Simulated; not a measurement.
## Geometry relaxation, with input and output: TiO (part 1 of 3)

- system: TiO (10 atoms in the cell)
- method: DFT PBE, scalar-relativistic, plane waves, PAW, no spin polarisation

The structure derives from an entry of the Crystallography Open Database. It belongs to a series of runs on one base structure; here: relaxed functional: PBE. Figures and captions count atoms from 1; the log counts them from 0 in places.

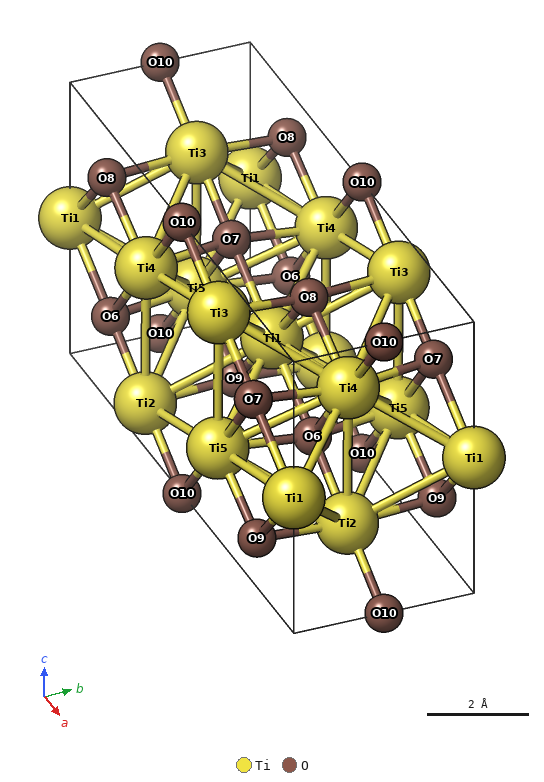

Figure 1. The input geometry (ball-and-stick view of the cell 2 times as large as that of the calculation, set on its symmetry axes, seen at an oblique angle; atoms are numbered from 1 in the order of the input). An atom can appear more than once, as a periodic image. Near neighbours in the periodic cell (some may lie outside the picture): Ti has 4 O at 2.03 to 2.23 Å and 10 Ti at 2.89 to 3.03 Å; Ti has 5 O at 1.95 to 2.17 Å and 9 Ti at 2.89 to 2.99 Å; Ti has 5 O at 2.07 to 2.11 Å and 10 Ti at 2.89 to 3.03 Å; O has 5 Ti at 1.95 to 2.23 Å; O has 4 Ti at 2.04 to 2.07 Å.

## Results in brief

- outcome: converged
- space group (tolerance 0.01 Å): C2/m (12)
- electrons treated: 90
- free energy: −15348.3328 eV
- Fermi energy: 14.607 eV
- gap on the k-point mesh: none (metallic)
- pressure: 0.00 GPa
- final volume: 108.38 Å³
- largest force (length of the vector) at the end: 0.001 eV/Å
- final cell: a = 5.107 Å, b = 5.107 Å, c = 5.844 Å, α = 105.79°, β = 105.79°, γ = 48.14°
- hardware: 2 threads of Intel Xeon @ 2.50GHz (Skylake/Cascade Lake), 189 GiB of memory available, shared host
- wall time: 13 min (CPU time 26 min)
- peak memory: 1 GiB

## Input file
```yaml
crystal:
  lattice:
    - [4.669998468, -2.071, 0.0]
    - [4.669998468, 2.071, 0.0]
    - [-1.763559176, 0.0, 5.583089112]
  atoms:
    - { symbol: Ti, position: [0.0, 0.0, 0.5] }
    - { symbol: Ti, position: [0.336, 0.336, 0.164] }
    - { symbol: Ti, position: [0.664, 0.664, 0.836] }
    - { symbol: Ti, position: [0.34, 0.34, 0.6666] }
    - { symbol: Ti, position: [0.66, 0.66, 0.3334] }
    - { symbol: O, position: [0.181, 0.181, 0.324] }
    - { symbol: O, position: [0.819, 0.819, 0.676] }
    - { symbol: O, position: [0.165, 0.165, 0.819] }
    - { symbol: O, position: [0.835, 0.835, 0.181] }
    - { symbol: O, position: [0.5, 0.5, 0.0] }
basis:
  ecutwfc: 420
kpoints:
  mp_grid: { grid: [10, 10, 6] }
hamiltonian:
  xc: pbe
scf:
  occupations: { method: gaussian, width: 0.1 }
output:
  forces: true
  stress: true
  eigenvalues: true
  write_density: true
  write_potential: true
  elf: true
  volumetric_format: npy
relax:
  adjacent_minimum: "off"
  f_tol: 0.01
  max_steps: 60
  cell: { stress_tol: 0.05 }
```

Run as:
```bash
dft run input.yaml --threads 2 --pin off --max-ram 5120MiB --backend cpu --events-out ev --progress --plain --runs-dir out
```

## Output
```
Engine: dft, x86_64-unknown-linux-gnu
Pseudopotentials: kind: paw
Pseudopotential: Ti, paw, valence charge 12, recommended cutoff 420 eV (normal), Ti.paw
Pseudopotential: O, paw, valence charge 6, recommended cutoff 420 eV (normal), O.paw
Functional definition: PBE
  parameter kappa = 0.804
  parameter beta = 0.06672455060314922
  exchange = pbe_x(kappa = kappa, mu = beta*pi^2/3)
  correlation = pbe_c(beta = beta)
Crystal: 10 atoms, lattice volume = 107.994 Å³
Basis set: ecut = 420 eV, 2097 PW (Γ), exchange–correlation on 72×72×80 points (8 copies of the dense FFT grid, shifted against one another)
Bands: 55, of which v1, the nominal top of the filled ones, is band 45 counted from 1 (44 counted from 0)
Symmetry: 4 space group operations
Space group: C2/m (ITA 12), of the structure as read, at distance tolerance 4.8e-5 Å
k-points: 172 of 600
Non-local potential: Ti, projectors of the file, l = 0: 3, l = 1: 2, l = 2: 3, l = 3: 1
Non-local potential: O, projectors of the file, l = 0: 2, l = 1: 2, l = 2: 1
PAW form: soft (Blöchl's): semilocal exchange-correlation on the pseudo side does not see the compensation charge
PAW one-centre angular grid: Ti, 590 points (default); XC on 64 Gauss nodes
PAW one-centre angular grid: O, 110 points (default); XC on 64 Gauss nodes
Initial density: superposition of atomic densities (neutral atoms: chi_scale 0, normalization atom), corrected by the library's trained network
Initial wavefunctions: pseudopotential atomic-orbital guess
Functional: x = pbe(κ = 0.804, μ = 0.2195149727645171), c = pbe(β = 0.06672455060314922)
SCF iter   1: F=—  HF=-15347.859515 eV  |F-HF|=—  |Δ(HF+E_count)|=         —  Δρ=1.24e-2  dr2=3.02e-1  ethr=1.77e-3  ⟨swp⟩=4.5  Hψ=35429  notcnv=0
preconditioner: auto → LDOS  [metal: Δε(μ)=0.001 eV  Ē_g=9.459 eV  σ=0.100 eV  W_gap=0.01  n_scr=36 (ndim 8)  ℏωp=25.3 eV  f_vac=0.021  D(μ)=4.44/eV (n_scr^D=38)  β→1.0]
SCF iter   2: F=—  HF=-15347.851124 eV  |F-HF|=—  |Δ(HF+E_count)|=   8.39e-3  Δρ=9.41e-3  dr2=1.81e-1  ethr=3.36e-4  ⟨swp⟩=2.1  Hψ=14575  notcnv=0  defer=520
SCF iter   3: F=—  HF=-15347.834427 eV  |F-HF|=—  |Δ(HF+E_count)|=   1.67e-2  Δρ=1.28e-3  dr2=2.86e-3  ethr=2.01e-4  ⟨swp⟩=2.0  Hψ=11032  notcnv=0  defer=520
SCF iter   4: F=—  HF=-15347.834167 eV  |F-HF|=—  |Δ(HF+E_count)|=   2.61e-4  Δρ=2.90e-4  dr2=8.81e-5  ethr=3.17e-6  ⟨swp⟩=2.0  Hψ=12522  notcnv=0  defer=520
SCF iter   5: F=—  HF=-15347.834167 eV  |F-HF|=—  |Δ(HF+E_count)|=   6.07e-7  Δρ=6.48e-5  dr2=3.25e-6  ethr=9.79e-8  ⟨swp⟩=2.0  Hψ=13096  notcnv=0  defer=299
SCF iter   6: F=—  HF=-15347.834168 eV  |F-HF|=—  |Δ(HF+E_count)|=   3.57e-7  Δρ=1.75e-5  dr2=2.04e-7  ethr=3.61e-9  ⟨swp⟩=2.0  Hψ=12977  notcnv=0  defer=299
SCF iter   7: F=-15347.834168 eV  HF=-15347.834168 eV  |F-HF|=2.64e-9  |Δ(HF+E_count)|=   5.74e-8  Δρ=3.93e-6  dr2=9.18e-9  ethr=1.11e-10  ⟨swp⟩=17.3  Hψ=65739  notcnv=0
SCF 1 converged in 7 iterations: F = -15347.834168 eV  dr2 = 9.18e-9
  greatest PAW one-centre occupation: 0.999 electrons in one spin orbital (limit 2), on the Ti atom at site 2 (counted from 0), in its partial waves of l = 0
relax step   1: F+E_penalty+E_count = -15347.83416777 eV  Δ(F+E_penalty+E_count) = +0.000e0 eV  max|allowed force component| = 1.796e0 eV/Å  Δτ_max = 0.0000 Å  P = +2.286 GPa  Ω = 107.994 Å³  (7 SCF iters, dr2 threshold 1.00e-7 eV, accepted)
Crystal: 10 atoms, lattice volume = 107.725 Å³
Basis set: ecut = 420 eV, 2093 PW (Γ), exchange–correlation on 72×72×80 points (8 copies of the dense FFT grid, shifted against one another)
Initial density: handed on by an earlier stage of this run
Initial wavefunctions: those handed on with the density
iter 1 solved again at ethr=2.38e-4 eV; its pass at ethr=3.10e-3 eV (dr2=2.14e-1 eV) is discarded
SCF iter   1: F=—  HF=-15348.191007 eV  |F-HF|=—  |Δ(HF+E_count)|=         —  Δρ=1.09e-2  dr2=2.12e-1  ethr=2.38e-4  ⟨swp⟩=1.2  Hψ=47606  notcnv=0
preconditioner: auto → LDOS  [metal: Δε(μ)=0.010 eV  Ē_g=9.435 eV  σ=0.100 eV  W_gap=0.05  n_scr=36 (ndim 8)  ℏωp=25.3 eV  f_vac=0.022  D(μ)=3.52/eV (n_scr^D=24)  β→1.0]
SCF iter   2: F=—  HF=-15348.193215 eV  |F-HF|=—  |Δ(HF+E_count)|=   2.21e-3  Δρ=1.13e-2  dr2=3.09e-1  ethr=2.35e-4  ⟨swp⟩=2.6  Hψ=17100  notcnv=0  defer=4
SCF iter   3: F=—  HF=-15348.158362 eV  |F-HF|=—  |Δ(HF+E_count)|=   3.49e-2  Δρ=1.64e-3  dr2=4.07e-3  ethr=2.35e-4  ⟨swp⟩=2.0  Hψ=13305  notcnv=0  defer=456
SCF iter   4: F=—  HF=-15348.158154 eV  |F-HF|=—  |Δ(HF+E_count)|=   2.08e-4  Δρ=4.22e-4  dr2=1.96e-4  ethr=4.52e-6  ⟨swp⟩=2.0  Hψ=11901  notcnv=0  defer=458
SCF iter   5: F=—  HF=-15348.158163 eV  |F-HF|=—  |Δ(HF+E_count)|=   9.51e-6  Δρ=9.54e-5  dr2=7.87e-6  ethr=2.17e-7  ⟨swp⟩=2.0  Hψ=14885  notcnv=0  defer=442
SCF iter   6: F=-15348.158165 eV  HF=-15348.158164 eV  |F-HF|=1.34e-7  |Δ(HF+E_count)|=   1.31e-6  Δρ=2.15e-5  dr2=2.23e-7  ethr=1.11e-9  ⟨swp⟩=18.1  Hψ=77155  notcnv=0
SCF 2 converged in 6 iterations: F = -15348.158165 eV  dr2 = 2.23e-7
relax step   2: F+E_penalty+E_count = -15348.15816454 eV  Δ(F+E_penalty+E_count) = -3.240e-1 eV  max|allowed force component| = 1.075e0 eV/Å  Δτ_max = 0.0727 Å  P = +1.570 GPa  Ω = 107.725 Å³  energy of the carried Pulay correction = +9.435e-4 eV  (6 SCF iters, dr2 threshold 1.00e-6 eV, accepted)
Crystal: 10 atoms, lattice volume = 108.096 Å³
Basis set: ecut = 420 eV, 2095 PW (Γ), exchange–correlation on 72×72×80 points (8 copies of the dense FFT grid, shifted against one another)
iter 1 solved again at ethr=2.30e-4 eV; its pass at ethr=3.10e-3 eV (dr2=2.07e-1 eV) is discarded
SCF iter   1: F=—  HF=-15348.333801 eV  |F-HF|=—  |Δ(HF+E_count)|=         —  Δρ=1.39e-2  dr2=2.05e-1  ethr=2.30e-4  ⟨swp⟩=1.1  Hψ=49592  notcnv=0
preconditioner: auto → LDOS  [metal: Δε(μ)=0.006 eV  Ē_g=9.407 eV  σ=0.100 eV  W_gap=0.04  n_scr=36 (ndim 8)  ℏωp=25.3 eV  f_vac=0.023  D(μ)=3.38/eV (n_scr^D=24)  β→1.0]
SCF iter   2: F=—  HF=-15348.327833 eV  |F-HF|=—  |Δ(HF+E_count)|=   5.97e-3  Δρ=8.56e-3  dr2=1.38e-1  ethr=2.28e-4  ⟨swp⟩=2.4  Hψ=18265  notcnv=0  defer=3
SCF iter   3: F=—  HF=-15348.305660 eV  |F-HF|=—  |Δ(HF+E_count)|=   2.22e-2  Δρ=2.97e-3  dr2=1.55e-2  ethr=1.53e-4  ⟨swp⟩=2.0  Hψ=15365  notcnv=0  defer=466
SCF iter   4: F=—  HF=-15348.304263 eV  |F-HF|=—  |Δ(HF+E_count)|=   1.40e-3  Δρ=8.11e-4  dr2=1.04e-3  ethr=1.72e-5  ⟨swp⟩=2.0  Hψ=10886  notcnv=0  defer=466
SCF iter   5: F=—  HF=-15348.304111 eV  |F-HF|=—  |Δ(HF+E_count)|=   1.52e-4  Δρ=1.39e-4  dr2=1.10e-5  ethr=1.15e-6  ⟨swp⟩=2.1  Hψ=12931  notcnv=0  defer=466
SCF iter   6: F=—  HF=-15348.303937 eV  |F-HF|=—  |Δ(HF+E_count)|=   1.75e-4  Δρ=4.41e-5  dr2=2.01e-6  ethr=1.11e-9  ⟨swp⟩=18.3  Hψ=80594  notcnv=0
SCF iter   7: F=-15348.303937 eV  HF=-15348.303937 eV  |F-HF|=1.53e-8  |Δ(HF+E_count)|=   4.37e-7  Δρ=1.09e-5  dr2=8.04e-8  ethr=1.11e-9  ⟨swp⟩=11.0  Hψ=65272  notcnv=0
SCF 3 converged in 7 iterations: F = -15348.303937 eV  dr2 = 8.04e-8
relax step   3: F+E_penalty+E_count = -15348.30393717 eV  Δ(F+E_penalty+E_count) = -1.458e-1 eV  max|allowed force component| = 2.449e-1 eV/Å  Δτ_max = 0.1175 Å  P = +0.766 GPa  Ω = 108.096 Å³  energy of the carried Pulay correction = -3.534e-4 eV  (7 SCF iters, dr2 threshold 1.00e-6 eV, accepted)
Crystal: 10 atoms, lattice volume = 109.002 Å³
Basis set: ecut = 420 eV, 2105 PW (Γ), exchange–correlation on 72×72×80 points (8 copies of the dense FFT grid, shifted against one another)
iter 1 solved again at ethr=1.28e-4 eV; its pass at ethr=3.10e-3 eV (dr2=1.15e-1 eV) is discarded
SCF iter   1: F=—  HF=-15348.311444 eV  |F-HF|=—  |Δ(HF+E_count)|=         —  Δρ=9.09e-3  dr2=1.15e-1  ethr=1.28e-4  ⟨swp⟩=1.2  Hψ=54813  notcnv=0
preconditioner: auto → LDOS  [metal: Δε(μ)=0.009 eV  Ē_g=9.426 eV  σ=0.100 eV  W_gap=0.05  n_scr=36 (ndim 8)  ℏωp=25.1 eV  f_vac=0.024  D(μ)=3.31/eV (n_scr^D=24)  β→1.0]
SCF iter   2: F=—  HF=-15348.308107 eV  |F-HF|=—  |Δ(HF+E_count)|=   3.34e-3  Δρ=8.27e-3  dr2=1.62e-1  ethr=1.28e-4  ⟨swp⟩=2.2  Hψ=16781  notcnv=0
SCF iter   3: F=—  HF=-15348.290399 eV  |F-HF|=—  |Δ(HF+E_count)|=   1.77e-2  Δρ=2.33e-3  dr2=1.08e-2  ethr=1.28e-4  ⟨swp⟩=2.0  Hψ=13186  notcnv=0  defer=294
SCF iter   4: F=—  HF=-15348.289512 eV  |F-HF|=—  |Δ(HF+E_count)|=   8.86e-4  Δρ=3.51e-4  dr2=8.99e-5  ethr=1.20e-5  ⟨swp⟩=2.0  Hψ=11047  notcnv=0  defer=294
SCF iter   5: F=—  HF=-15348.289453 eV  |F-HF|=—  |Δ(HF+E_count)|=   5.95e-5  Δρ=1.01e-4  dr2=7.45e-6  ethr=9.99e-8  ⟨swp⟩=2.0  Hψ=16043  notcnv=0  defer=212
SCF iter   6: F=-15348.289454 eV  HF=-15348.289454 eV  |F-HF|=2.08e-8  |Δ(HF+E_count)|=   1.66e-6  Δρ=2.29e-5  dr2=4.25e-7  ethr=1.11e-9  ⟨swp⟩=18.0  Hψ=78738  notcnv=0
SCF 4 converged in 6 iterations: F = -15348.289454 eV  dr2 = 4.25e-7
  Residual-converged pass: ⟨swp⟩=1.0  Hψ=10151  notcnv=0  max |occ|·‖R‖ = 7.1e-9 eV (tolerance 1.0e-8 eV)  dr2=4.25e-7  dr2_onsite=1.96e-8  max |Δocc| = 3.6e-10
relax step   4: F+E_penalty+E_count = -15348.28945437 eV  Δ(F+E_penalty+E_count) = +1.448e-2 eV  max|allowed force component| = 2.228e-1 eV/Å  Δτ_max = 0.0444 Å  P = -1.144 GPa  Ω = 109.002 Å³  energy of the carried Pulay correction = -3.506e-3 eV  (6 SCF iters, dr2 threshold 1.00e-6 eV, rejected (line search))
Crystal: 10 atoms, lattice volume = 108.356 Å³
iter 1 solved again at ethr=3.31e-5 eV; its pass at ethr=3.10e-3 eV (dr2=2.97e-2 eV) is discarded
SCF iter   1: F=—  HF=-15348.338560 eV  |F-HF|=—  |Δ(HF+E_count)|=         —  Δρ=4.82e-3  dr2=2.97e-2  ethr=3.31e-5  ⟨swp⟩=1.6  Hψ=48833  notcnv=0
preconditioner: auto → LDOS  [metal: Δε(μ)=0.001 eV  Ē_g=9.410 eV  σ=0.100 eV  W_gap=0.01  n_scr=36 (ndim 8)  ℏωp=25.2 eV  f_vac=0.023  D(μ)=3.49/eV (n_scr^D=24)  β→1.0]
SCF iter   2: F=—  HF=-15348.336173 eV  |F-HF|=—  |Δ(HF+E_count)|=   2.39e-3  Δρ=4.02e-3  dr2=3.61e-2  ethr=3.30e-5  ⟨swp⟩=2.0  Hψ=16559  notcnv=0
SCF iter   3: F=—  HF=-15348.331690 eV  |F-HF|=—  |Δ(HF+E_count)|=   4.48e-3  Δρ=1.22e-3  dr2=3.00e-3  ethr=3.30e-5  ⟨swp⟩=2.0  Hψ=12354  notcnv=0
SCF iter   4: F=—  HF=-15348.331436 eV  |F-HF|=—  |Δ(HF+E_count)|=   2.54e-4  Δρ=2.18e-4  dr2=4.20e-5  ethr=3.33e-6  ⟨swp⟩=1.8  Hψ=11125  notcnv=0
SCF iter   5: F=—  HF=-15348.331298 eV  |F-HF|=—  |Δ(HF+E_count)|=   1.38e-4  Δρ=5.95e-5  dr2=2.46e-6  ethr=4.66e-8  ⟨swp⟩=2.0  Hψ=15675  notcnv=0
SCF iter   6: F=—  HF=-15348.331300 eV  |F-HF|=—  |Δ(HF+E_count)|=   1.96e-6  Δρ=1.53e-5  dr2=1.48e-7  ethr=2.73e-9  ⟨swp⟩=2.0  Hψ=12477  notcnv=0
SCF iter   7: F=—  HF=-15348.331300 eV  |F-HF|=—  |Δ(HF+E_count)|=   1.10e-7  Δρ=5.03e-6  dr2=1.79e-8  ethr=1.64e-10  ⟨swp⟩=2.1  Hψ=13091  notcnv=0
SCF iter   8: F=—  HF=-15348.331300 eV  |F-HF|=—  |Δ(HF+E_count)|=   6.26e-9  Δρ=1.09e-6  dr2=6.79e-10  ethr=1.99e-11  ⟨swp⟩=2.0  Hψ=12895  notcnv=0
SCF iter   9: F=—  HF=-15348.331300 eV  |F-HF|=—  |Δ(HF+E_count)|=  5.31e-10  Δρ=3.63e-7  dr2=1.03e-10  ethr=1.00e-12  ⟨swp⟩=13.4  Hψ=54940  notcnv=0
SCF iter  10: F=-15348.331300 eV  HF=-15348.331300 eV  |F-HF|=3.64e-12  |Δ(HF+E_count)|=  1.46e-11  Δρ=7.17e-8  dr2=2.93e-12  ethr=1.00e-12  ⟨swp⟩=6.2  Hψ=41006  notcnv=0
SCF 5 converged in 10 iterations: F = -15348.331300 eV  dr2 = 2.93e-12
relax step   5: F+E_penalty+E_count = -15348.33129977 eV  Δ(F+E_penalty+E_count) = -2.736e-2 eV  max|allowed force component| = 2.559e-2 eV/Å  Δτ_max = 0.0231 Å  P = -0.010 GPa  Ω = 108.356 Å³  energy of the carried Pulay correction = -1.260e-3 eV  (10 SCF iters, accepted)
Crystal: 10 atoms, lattice volume = 108.355 Å³
iter 1 solved again at ethr=6.24e-7 eV; its pass at ethr=3.10e-3 eV (dr2=5.62e-4 eV) is discarded
SCF iter   1: F=—  HF=-15348.331664 eV  |F-HF|=—  |Δ(HF+E_count)|=         —  Δρ=7.23e-4  dr2=5.42e-4  ethr=6.24e-7  ⟨swp⟩=2.0  Hψ=38583  notcnv=0
preconditioner: auto → LDOS  [metal: Δε(μ)=0.001 eV  Ē_g=9.429 eV  σ=0.100 eV  W_gap=0.00  n_scr=36 (ndim 8)  ℏωp=25.2 eV  f_vac=0.023  D(μ)=3.47/eV (n_scr^D=24)  β→1.0]
SCF iter   2: F=—  HF=-15348.331663 eV  |F-HF|=—  |Δ(HF+E_count)|=   1.23e-6  Δρ=5.06e-4  dr2=5.49e-4  ethr=6.02e-7  ⟨swp⟩=2.0  Hψ=16382  notcnv=0
SCF iter   3: F=—  HF=-15348.331603 eV  |F-HF|=—  |Δ(HF+E_count)|=   6.02e-5  Δρ=1.40e-4  dr2=4.05e-5  ethr=6.02e-7  ⟨swp⟩=2.3  Hψ=12424  notcnv=0
SCF iter   4: F=—  HF=-15348.331457 eV  |F-HF|=—  |Δ(HF+E_count)|=   1.46e-4  Δρ=3.45e-5  dr2=1.53e-6  ethr=4.50e-8  ⟨swp⟩=2.0  Hψ=11793  notcnv=0
SCF iter   5: F=-15348.331456 eV  HF=-15348.331456 eV  |F-HF|=2.55e-11  |Δ(HF+E_count)|=   1.35e-7  Δρ=6.90e-6  dr2=2.23e-8  ethr=4.55e-11  ⟨swp⟩=8.8  Hψ=63959  notcnv=0
SCF 6 converged in 5 iterations: F = -15348.331456 eV  dr2 = 2.23e-8
```
